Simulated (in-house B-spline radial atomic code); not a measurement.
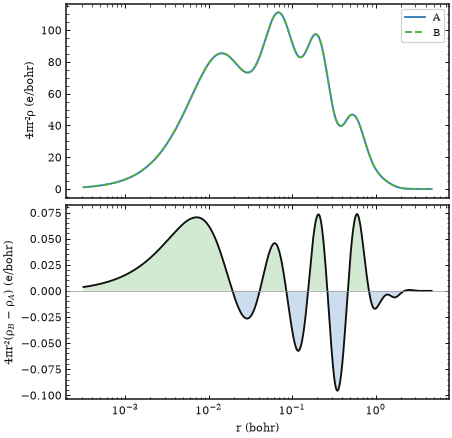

The europium ion Eu⁹⁺ in [Kr] 4d10 4f5 5s2 5p1 (high spin) was computed by two methods: LDA (PW92); PBEsol. Both runs are scalar-relativistic, spin-polarised and spherical. Computed with an in-house B-spline radial code.

The plot shows both radial densities and the radial density of run B less that of run A; on the logarithmic r axis, areas aren't charges.

A is LDA (PW92) and B is PBEsol.

Q: Where does the charge move between the methods?

Answer: B holds 0.024 electrons more than A where the difference is positive (most at r = 0.60 bohr) and as many fewer where it is negative (most at r = 0.35 bohr), out of 54 electrons.

Time and hardware: of two timed runs behind this, the shorter took 0.29 s of wall time and the longer 0.3 s, on one thread (processor not recorded).
